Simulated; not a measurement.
## Single-point calculation of MnZn5S6

- system: MnZn5S6 (P-4m2, 12 atoms in the cell)
- method: DFT, PBE, plane waves, PAW, spin-polarised

The structure derives from an entry of the Crystallography Open Database. Figures and captions count atoms from 1; the log counts them from 0 in places.

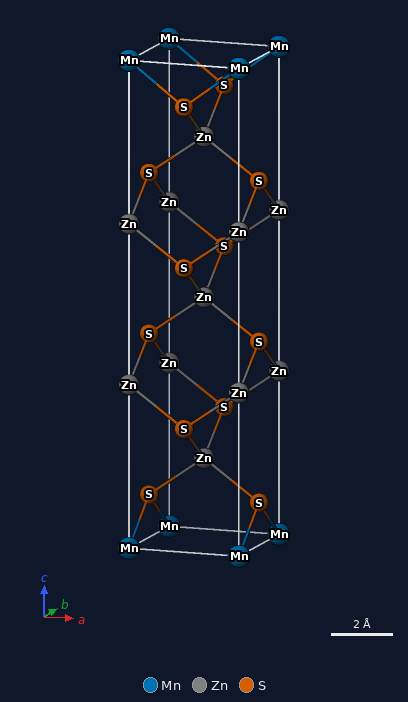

Figure 1. The structure (ball-and-stick view of the cell of the calculation, seen slightly off an axis).

Results in brief:

| quantity | value |
| --- | --- |
| outcome | converged |
| space group (tolerance 0.01 Å) | P-4m2 (115) |
| electrons treated | 111 |
| free energy | −25915.6005 eV |
| Fermi energy | 6.979 eV |
| gap on the k-point mesh | 0.98 eV |
| net moment of the cell | 5.00 μB |
| integrated absolute moment | 5.00 μB |
| pressure | 0.01 GPa |
| largest force (length of the vector) | 0.005 eV/Å |
| hardware | 2 threads of Arm Neoverse V2, 24 GiB of memory available, shared host |
| wall time | 3.9 min (CPU time 7.8 min) |
| peak memory | 1.5 GiB |

Notes:

Settings chosen away from the usual ones: basis.xc_grid set to 1; scf.convergence.dr2_threshold set to 1e-09. Semilocal DFT without U tends to delocalise the d electrons of such compounds and to underestimate the gap.

Input:
```yaml
crystal:
  lattice:
    - [3.8642371241, 0.0, 0.0]
    - [0.0, 3.8642371241, 0.0]
    - [0.0, 0.0, 16.4384183594]
  atoms:
    - { symbol: Mn, position: [0.0, 0.0, 0.0], spin: 4.628 }
    - { symbol: Zn, position: [0.5, 0.5, 0.1704764009] }
    - { symbol: S, position: [0.0, 0.5, 0.087646688], spin: 0.141 }
    - { symbol: S, position: [0.5, 1.0, 0.2528335002], spin: 0.141 }
    - { symbol: Zn, position: [0.0, 0.0, 0.3352063506] }
    - { symbol: Zn, position: [0.5, 0.5, 0.5] }
    - { symbol: S, position: [0.0, 0.5, 0.417605724], spin: 0.141 }
    - { symbol: S, position: [0.5, 1.0, 0.582394276], spin: 0.141 }
    - { symbol: Zn, position: [0.0, 0.0, 0.6647936494] }
    - { symbol: Zn, position: [0.5, 0.5, 0.8295235991] }
    - { symbol: S, position: [0.0, 0.5, 0.7471664998], spin: 0.141 }
    - { symbol: S, position: [0.5, 1.0, 0.912353312], spin: 0.141 }
basis:
  ecutwfc: 420
  xc_grid: 1
kpoints:
  mp_grid: { grid: [10, 10, 4] }
hamiltonian:
  xc: pbe
scf:
  occupations: { method: gaussian, width: 0.1 }
  convergence: { dr2_threshold: 1.0e-09 }
output:
  forces: true
  eigenvalues: true
  stress: true
magnetization:
  spin_polarized: true
```

Launched with:
```bash
dft run input.yaml --threads 2 --pin off --max-ram 5120MiB --backend cpu --events-out ev --progress --plain --runs-dir out
```

Output:
```
Engine: dft, aarch64-unknown-linux-gnu
Pseudopotentials: kind: paw
Pseudopotential: Mn, paw, valence charge 15, recommended cutoff 420 eV (normal), Mn.paw
Pseudopotential: Zn, paw, valence charge 12, recommended cutoff 420 eV (normal), Zn.paw
Pseudopotential: S, paw, valence charge 6, recommended cutoff 420 eV (normal), S.paw
Functional definition: PBE
  parameter kappa = 0.804
  parameter beta = 0.06672455060314922
  exchange = pbe_x(kappa = kappa, mu = beta*pi^2/3)
  correlation = pbe_c(beta = beta)
Crystal: 12 atoms, lattice volume = 245.464 Å³
Basis set: ecut = 420 eV, 4831 PW (Γ)
Bands: 71, of which v1, the nominal top of the filled ones, is band 56 counted from 1 (55 counted from 0)
Symmetry: 8 space group operations
Space group: P-4m2 (ITA 115), of the structure as read, at distance tolerance 6.3e-5 Å
Magnetic group: BNS 115.283 (UNI 943), of the structure as read, at distance tolerance 6.3e-5 Å
k-points: 63 of 400 (time reversal used)
Non-local potential: Mn, projectors of the file, l = 0: 3, l = 1: 2, l = 2: 3, l = 3: 1
Non-local potential: Zn, projectors of the file, l = 0: 2, l = 1: 2, l = 2: 3, l = 3: 1
Non-local potential: S, projectors of the file, l = 0: 2, l = 1: 2, l = 2: 2
PAW form: soft (Blöchl's): semilocal exchange-correlation on the pseudo side does not see the compensation charge
PAW one-centre angular grid: Mn, 590 points (default); XC on 64 Gauss nodes
PAW one-centre angular grid: Zn, 590 points (default); XC on 64 Gauss nodes
PAW one-centre angular grid: S, 110 points (default); XC on 64 Gauss nodes
Initial density: superposition of atomic densities (chi_scale 0.1, normalization cell, long waves kept (reshape's long-wave potential 0.69 eV rms))
Starting moments: Σ|m| = 5.474 μB on 7 of 12 sites
Initial wavefunctions: pseudopotential atomic-orbital guess
Functional: x = pbe(κ = 0.804, μ = 0.2195149727645171), c = pbe(β = 0.06672455060314922)
SCF iter   1: F=—  HF=-25911.920438 eV  |F-HF|=—  |Δ(HF+E_count)|=         —  Δρ=4.77e-2 (↑2.85e-2 ↓4.77e-2)  dr2=3.47e1  dr2_m=3.02e-1  M=4.245 μB ∫|m|=4.284 μB  β_m=0.30  ethr=3.10e-3  ⟨swp⟩=8.5  Hψ=36786  notcnv=0  defer=1
Mixer restart at iter 1: flushing history
preconditioner: auto → Kerker (q_TF=auto, 2.390 Å⁻¹)  [metal: Δε(μ)=0.003 eV  Ē_g=9.977 eV  σ=0.100 eV  W_gap=0.02  n_scr=60 (ndim 8)  ℏωp=24.1 eV  f_vac=0.000  D(μ)=7.17/eV (n_scr^D=48)]
spin=Collinear: Kerker preconditioning applied to the charge; magnetization (m = ρ↑ − ρ↓) channel mixes plain (no charge-response kernel on spin).
SCF iter   2: F=—  HF=-25913.240247 eV  |F-HF|=—  |Δ(HF+E_count)|=    1.32e0  Δρ=1.67e-2 (↑1.28e-2 ↓1.67e-2)  dr2=9.62e0  dr2_m=3.27e-2  M=4.729 μB ∫|m|=4.750 μB  β_m=0.36  ethr=3.10e-3  ⟨swp⟩=3.5  Hψ=19160  notcnv=0  defer=932
SCF iter   3: F=—  HF=-25914.879156 eV  |F-HF|=—  |Δ(HF+E_count)|=    1.64e0  Δρ=8.28e-3 (↑8.05e-3 ↓8.28e-3)  dr2=3.29e0  dr2_m=9.43e-3  M=4.954 μB ∫|m|=4.966 μB  β_m=0.52  ethr=3.10e-3  ⟨swp⟩=2.1  Hψ=11060  notcnv=0  defer=935
SCF iter   4: F=—  HF=-25915.680737 eV  |F-HF|=—  |Δ(HF+E_count)|=   8.02e-1  Δρ=5.27e-3 (↑2.65e-3 ↓5.27e-3)  dr2=9.53e-1  dr2_m=1.09e-2  M=5.000 μB ∫|m|=5.005 μB  β_m=0.74  ethr=2.96e-3  ⟨swp⟩=2.1  Hψ=11264  notcnv=0  defer=976
SCF iter   5: F=—  HF=-25915.619717 eV  |F-HF|=—  |Δ(HF+E_count)|=   6.10e-2  Δρ=2.54e-3 (↑2.54e-3 ↓2.30e-3)  dr2=4.86e-1  dr2_m=2.83e-3  M=5.000 μB ∫|m|=5.005 μB  β_m=0.87  ethr=8.58e-4  ⟨swp⟩=2.1  Hψ=11624  notcnv=0  defer=983
SCF iter   6: F=—  HF=-25915.688224 eV  |F-HF|=—  |Δ(HF+E_count)|=   6.85e-2  Δρ=3.74e-3 (↑3.13e-3 ↓3.74e-3)  dr2=3.76e-1  dr2_m=1.38e-3  M=5.000 μB ∫|m|=5.004 μB  β_m=0.68  ethr=4.38e-4  ⟨swp⟩=2.0  Hψ=16250  notcnv=0  defer=983
SCF iter   7: F=—  HF=-25915.645526 eV  |F-HF|=—  |Δ(HF+E_count)|=   4.27e-2  Δρ=2.36e-3 (↑1.07e-3 ↓2.36e-3)  dr2=2.68e-1  dr2_m=2.39e-3  M=5.000 μB ∫|m|=5.003 μB  β_m=0.61  ethr=3.39e-4  ⟨swp⟩=2.1  Hψ=16407  notcnv=0  defer=973
SCF iter   8: F=—  HF=-25915.624346 eV  |F-HF|=—  |Δ(HF+E_count)|=   2.12e-2  Δρ=1.83e-3 (↑1.06e-3 ↓1.83e-3)  dr2=1.51e-1  dr2_m=3.35e-3  M=5.000 μB ∫|m|=5.003 μB  β_m=0.78  ethr=2.42e-4  ⟨swp⟩=1.5  Hψ=9901  notcnv=0  defer=973
SCF iter   9: F=—  HF=-25915.599877 eV  |F-HF|=—  |Δ(HF+E_count)|=   2.45e-2  Δρ=5.83e-4 (↑5.83e-4 ↓5.64e-4)  dr2=2.40e-2  dr2_m=1.95e-5  M=5.000 μB ∫|m|=5.003 μB  β_m=0.89  ethr=1.36e-4  ⟨swp⟩=1.8  Hψ=9847  notcnv=0  defer=973
SCF iter  10: F=—  HF=-25915.599354 eV  |F-HF|=—  |Δ(HF+E_count)|=   5.24e-4  Δρ=5.56e-4 (↑5.56e-4 ↓2.88e-4)  dr2=5.37e-3  dr2_m=8.30e-5  M=5.000 μB ∫|m|=5.003 μB  β_m=0.94  ethr=2.17e-5  ⟨swp⟩=2.1  Hψ=11326  notcnv=0  defer=931
SCF iter  11: F=—  HF=-25915.600721 eV  |F-HF|=—  |Δ(HF+E_count)|=   1.37e-3  Δρ=7.01e-4 (↑7.01e-4 ↓2.54e-4)  dr2=2.39e-3  dr2_m=1.36e-4  M=5.000 μB ∫|m|=5.003 μB  β_m=0.76  ethr=4.84e-6  ⟨swp⟩=2.0  Hψ=16297  notcnv=0  defer=932
SCF iter  12: F=—  HF=-25915.600366 eV  |F-HF|=—  |Δ(HF+E_count)|=   3.55e-4  Δρ=1.16e-4 (↑1.03e-4 ↓1.16e-4)  dr2=2.67e-4  dr2_m=8.27e-7  M=5.000 μB ∫|m|=5.003 μB  β_m=0.88  ethr=2.16e-6  ⟨swp⟩=2.0  Hψ=16437  notcnv=0  defer=933
SCF iter  13: F=—  HF=-25915.600472 eV  |F-HF|=—  |Δ(HF+E_count)|=   1.06e-4  Δρ=8.47e-5 (↑8.47e-5 ↓8.02e-5)  dr2=1.08e-4  dr2_m=6.00e-7  M=5.000 μB ∫|m|=5.003 μB  β_m=0.73  ethr=2.40e-7  ⟨swp⟩=2.0  Hψ=15230  notcnv=0  defer=934
SCF iter  14: F=—  HF=-25915.600447 eV  |F-HF|=—  |Δ(HF+E_count)|=   2.49e-5  Δρ=5.46e-5 (↑5.46e-5 ↓4.43e-5)  dr2=4.85e-5  dr2_m=3.99e-7  M=5.000 μB ∫|m|=5.003 μB  β_m=0.68  ethr=9.72e-8  ⟨swp⟩=2.0  Hψ=14438  notcnv=0  defer=935
SCF iter  15: F=—  HF=-25915.600450 eV  |F-HF|=—  |Δ(HF+E_count)|=   3.28e-6  Δρ=1.52e-5 (↑1.52e-5 ↓1.49e-5)  dr2=1.01e-5  dr2_m=3.13e-9  M=5.000 μB ∫|m|=5.003 μB  β_m=0.84  ethr=4.37e-8  ⟨swp⟩=2.0  Hψ=14443  notcnv=0  defer=935
SCF iter  16: F=—  HF=-25915.600453 eV  |F-HF|=—  |Δ(HF+E_count)|=   2.75e-6  Δρ=6.24e-6 (↑5.48e-6 ↓6.24e-6)  dr2=8.69e-7  dr2_m=1.49e-8  M=5.000 μB ∫|m|=5.003 μB  β_m=0.92  ethr=9.07e-9  ⟨swp⟩=2.0  Hψ=11527  notcnv=0  defer=935
SCF iter  17: F=—  HF=-25915.600454 eV  |F-HF|=—  |Δ(HF+E_count)|=   5.70e-7  Δρ=2.80e-6 (↑2.77e-6 ↓2.80e-6)  dr2=9.11e-8  dr2_m=2.52e-10  M=5.000 μB ∫|m|=5.003 μB  β_m=0.95  ethr=7.83e-10  ⟨swp⟩=2.0  Hψ=15395  notcnv=0  defer=935
SCF iter  18: F=—  HF=-25915.600454 eV  |F-HF|=—  |Δ(HF+E_count)|=   9.16e-8  Δρ=3.97e-6 (↑3.90e-6 ↓3.97e-6)  dr2=8.29e-8  dr2_m=1.03e-11  M=5.000 μB ∫|m|=5.003 μB  β_m=0.68  ethr=8.21e-11  ⟨swp⟩=2.0  Hψ=14678  notcnv=0  defer=935
SCF iter  19: F=—  HF=-25915.600454 eV  |F-HF|=—  |Δ(HF+E_count)|=   5.00e-8  Δρ=7.12e-7 (↑7.12e-7 ↓6.78e-7)  dr2=7.22e-9  dr2_m=1.65e-11  M=5.000 μB ∫|m|=5.003 μB  β_m=0.84  ethr=7.47e-11  ⟨swp⟩=2.0  Hψ=14467  notcnv=0  defer=935
SCF iter  20: F=—  HF=-25915.600454 eV  |F-HF|=—  |Δ(HF+E_count)|=   8.26e-9  Δρ=3.61e-7 (↑3.61e-7 ↓2.16e-7)  dr2=8.86e-10  dr2_m=2.37e-11  M=5.000 μB ∫|m|=5.003 μB  β_m=0.92  ethr=6.50e-12  ⟨swp⟩=2.0  Hψ=15784  notcnv=0  defer=935
SCF iter  21: F=-25915.600454 eV  HF=-25915.600454 eV  |F-HF|=1.13e-10  |Δ(HF+E_count)|=  5.42e-10  Δρ=2.19e-7 (↑2.19e-7 ↓1.24e-7)  dr2=2.28e-10  dr2_m=1.76e-11  M=5.000 μB ∫|m|=5.003 μB  ethr=1.00e-12  ⟨swp⟩=9.7  Hψ=45484  notcnv=0
SCF 1 converged in 21 iterations: F = -25915.600454 eV  dr2 = 2.28e-10
  greatest PAW one-centre occupation: 1.003 electrons in one spin orbital (limit 2), on the Mn atom at site 0 (counted from 0), in its partial waves of l = 1
```

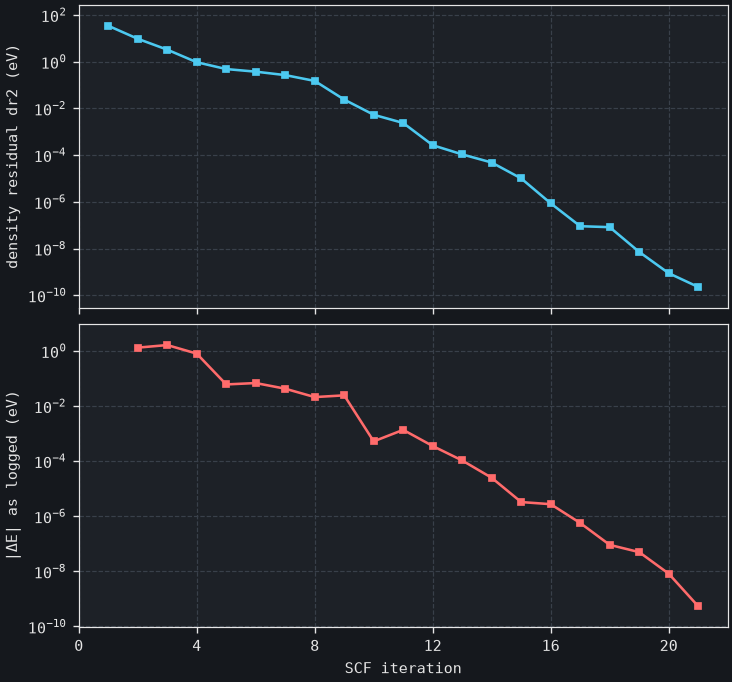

Figure 2. Convergence of the self-consistent field: density residual dr2 and size of the energy change against the SCF iteration. The residual falls at every step.

```
SCF converged after 21 iterations
Magnetization: 5.0000 μB (58.0000 up, 53.0000 down)
Absolute magnetization: 5.0033 μB (∫|ρ↑−ρ↓|, with the PAW one-centre terms)
Spin contamination: 0.0127 ħ² per cell (⟨S²⟩ above its minimum at these occupations)
Per-site moments (μB) at R_I (Å): [(4.100513287890221, 0.9941942119833982), (0.018343655238319, 0.9731776335641215), (0.06536676653044841, 0.975020171766761), (0.012822258321982489, 0.9731776335641215), (0.0013121827159001027, 0.9732389272343527), (0.00038015944649791934, 0.9733223152140865), (0.0017071787500396133, 0.9733223152140865), (0.001707178750039777, 0.9733223152140865), (0.0013121827159002996, 0.9732389272343532), (0.01834365523831883, 0.9731776335641209), (0.012822258321982617, 0.9731776335641209), (0.06536676653044915, 0.9750201717667611)]
Free energy (F): -25915.600454 eV
Harris-Foulkes:  -25915.600454 eV  (|F-HF|=1.13e-10)
Internal energy: -25915.600454 eV  (E = F + TS)
E sigma→0 (E₀):  -25915.600454 eV
Fermi energy:    6.978731 eV
--- Per-component energies (eV) ---
  E_band       = -349.733062
  E_kinetic    = 1594.625942
  E_local      = -13115.761614  (includes V_loc(G=0)·N_el)
  E_nonlocal   = 3494.281948
  E_hartree    = 5464.181466
  E_xc         = -1378.482315
  E_vxc        = -924.858610  (∫ρ·V_xc dr)
  E_paw        = -14050.257845  (= ΣΔE_a)
  E_vpaw       = -2326.382291  (= ΣTr[D̂ρ^β])
  E_aug_tail   = -0.001762  (compensation charges beyond the density's cutoff)
  E_ewald      = -7924.186274
  E_smearing   = -0.000000  (= −TS)
  E_closure    = 0.000000  (closes the sum)
  Σ components = -25915.600454   (vs F -25915.600454, Δ=0.00e0)
--- Forces (eV/Å), atoms counted from 1 ---
  atom   1  Mn    -0.00000000     0.00000000     0.00000000
  atom   2  Zn    -0.00000000     0.00000000    -0.00461060
  atom   3  S      0.00000000     0.00000000     0.00487077
  atom   4  S      0.00000000    -0.00000000     0.00127705
  atom   5  Zn    -0.00000000     0.00000000     0.00058315
  atom   6  Zn    -0.00000000     0.00000000     0.00000000
  atom   7  S      0.00000000    -0.00000000    -0.00028276
  atom   8  S      0.00000000     0.00000000     0.00028276
  atom   9  Zn    -0.00000000     0.00000000    -0.00058315
  atom  10  Zn    -0.00000000     0.00000000     0.00461060
  atom  11  S      0.00000000    -0.00000000    -0.00127705
  atom  12  S      0.00000000     0.00000000    -0.00487077
  max |Σ_I F_I| component: 8.14e-17 eV/Å
--- Stress (GPa, compression-positive) ---
        0.001637       0.000000       0.000000
        0.000000       0.001637       0.000000
        0.000000       0.000000       0.027312
  P = ⅓ Tr σ = 0.0102 GPa (0.102 kbar)
--- Band table (eV; the first three rows and the last of 126) ---
  k-point 0 ↑: bands = ["-74.8759", "-43.6331", "-43.6331", "-43.6136", "-7.3300", "-7.1080", "-6.9986", "-6.5016", "-6.4725", "-6.1693", "-0.6655", "-0.6616", "-0.6524", "-0.6421", "-0.6233", "-0.6233", "-0.5791", "-0.5791", "-0.5064", "-0.5064", "-0.4941", "-0.4191", "-0.4191", "-0.3553", "-0.3439", "-0.3439", "-0.1882", "-0.1773", "-0.1682", "-0.1642", "-0.1550", "-0.1376", "-0.1169", "-0.1002", "-0.0460", "1.1486", "1.6142", "2.1224", "2.4628", "2.4628", "3.0040", "3.5211", "3.5211", "3.6878", "3.9458", "3.9458", "4.0137", "4.2028", "4.2028", "4.4961", "4.7734", "4.9752", "4.9752", "5.3100", "5.3100", "6.1086", "6.4780", "6.4780", "7.6599", "9.1244", "9.2747", "9.2843", "9.5587", "9.7732", "9.8014", "9.9985", "10.5458", "11.1058", "11.3821", "12.0957", "12.0957"]
  k-point 1 ↑: bands = ["-74.8759", "-43.6331", "-43.6331", "-43.6136", "-7.3185", "-7.1641", "-6.9185", "-6.6279", "-6.3590", "-6.1920", "-0.6670", "-0.6613", "-0.6511", "-0.6421", "-0.6233", "-0.6233", "-0.5791", "-0.5791", "-0.5064", "-0.5064", "-0.4937", "-0.4191", "-0.4191", "-0.3544", "-0.3439", "-0.3439", "-0.1885", "-0.1758", "-0.1662", "-0.1641", "-0.1551", "-0.1375", "-0.1170", "-0.1001", "-0.0541", "1.1927", "1.5357", "2.1780", "2.4624", "2.4624", "2.9665", "3.5461", "3.5461", "3.7615", "3.8526", "3.8526", "4.0137", "4.3027", "4.3213", "4.3213", "4.8710", "4.8710", "4.9797", "5.3705", "5.3705", "5.9857", "6.4714", "6.4714", "7.8483", "8.7786", "9.1679", "9.4555", "9.6578", "9.8041", "9.8987", "9.9958", "10.4653", "11.0202", "11.5674", "12.0852", "12.1582"]
  k-point 2 ↑: bands = ["-74.8759", "-43.6331", "-43.6331", "-43.6136", "-7.3017", "-7.2063", "-6.8178", "-6.7388", "-6.2616", "-6.2537", "-0.6681", "-0.6612", "-0.6500", "-0.6422", "-0.6233", "-0.6233", "-0.5791", "-0.5791", "-0.5064", "-0.5064", "-0.4933", "-0.4192", "-0.4192", "-0.3536", "-0.3438", "-0.3438", "-0.1887", "-0.1747", "-0.1641", "-0.1634", "-0.1552", "-0.1374", "-0.1170", "-0.1001", "-0.0626", "1.2614", "1.4395", "2.2286", "2.4621", "2.4621", "2.9293", "3.5822", "3.5822", "3.7734", "3.7734", "3.8696", "4.0137", "4.1361", "4.4418", "4.4418", "4.7549", "4.7549", "5.1461", "5.4160", "5.4160", "5.8463", "6.4646", "6.4646", "8.2488", "8.3050", "9.1749", "9.4193", "9.7350", "9.8854", "9.9565", "10.0306", "10.3614", "10.9746", "11.7968", "11.9188", "12.2713"]
  k-point 62 ↓: bands = ["-70.2353", "-39.0878", "-39.0878", "-39.0572", "-6.1886", "-6.1886", "-6.1824", "-6.1824", "-5.9718", "-5.9718", "-0.6071", "-0.5968", "-0.5418", "-0.5039", "-0.4684", "-0.3520", "-0.3520", "-0.3237", "-0.3237", "-0.3199", "-0.3019", "-0.2971", "-0.2910", "-0.2234", "-0.2148", "-0.1556", "-0.1521", "-0.1141", "-0.1141", "-0.1077", "-0.1066", "0.0848", "0.0848", "0.1711", "0.1711", "0.9598", "1.1233", "1.1236", "1.1275", "1.1445", "2.4473", "2.8188", "3.0331", "3.0409", "3.0409", "3.3101", "3.3119", "3.3119", "3.3473", "3.3907", "3.4392", "3.4392", "3.4523", "7.5890", "7.5890", "7.7043", "8.2443", "8.3183", "9.4979", "9.4979", "10.0389", "10.1036", "10.1750", "10.1750", "10.7930", "10.8662", "11.5027", "11.7581", "11.7581", "13.0719", "13.6709"]
```

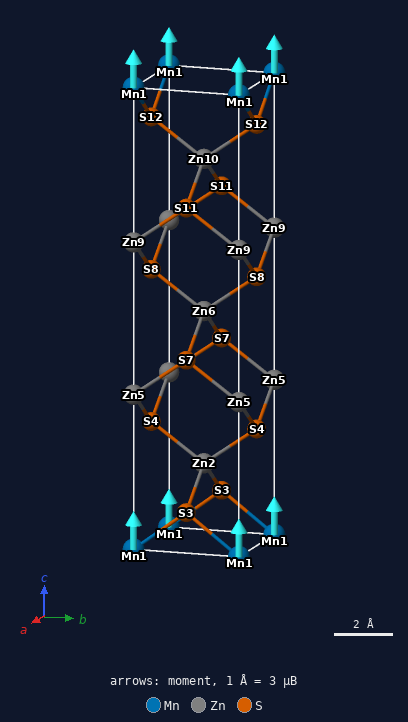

Figure 3. Magnetic moments of the sites as teal arrows (ball-and-stick view of the cell of the calculation, seen slightly off an axis; atoms are numbered from 1 in the order of the input); small moments hardly show. The run is collinear, so the axis drawn is arbitrary. Site moments: Mn1 (4.10 μB); S3, S12 (0.07 μB). They are counted near the atoms and needn't add up to the moment of the cell.

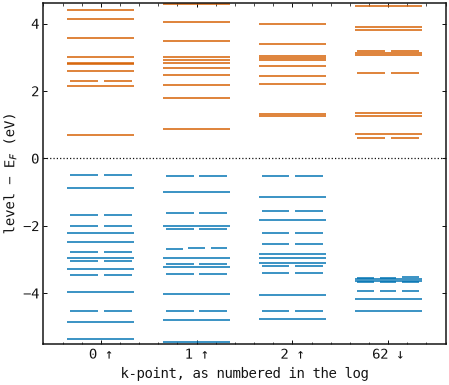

Figure 4. Kohn–Sham levels near the Fermi level (dotted) at the few k-points that the log prints; levels within 0.02 eV of each other stand side by side. Among these points the highest filled and lowest empty levels are 1.11 eV apart; the gap on the full mesh, 0.98 eV, has an edge at a point that isn't printed.
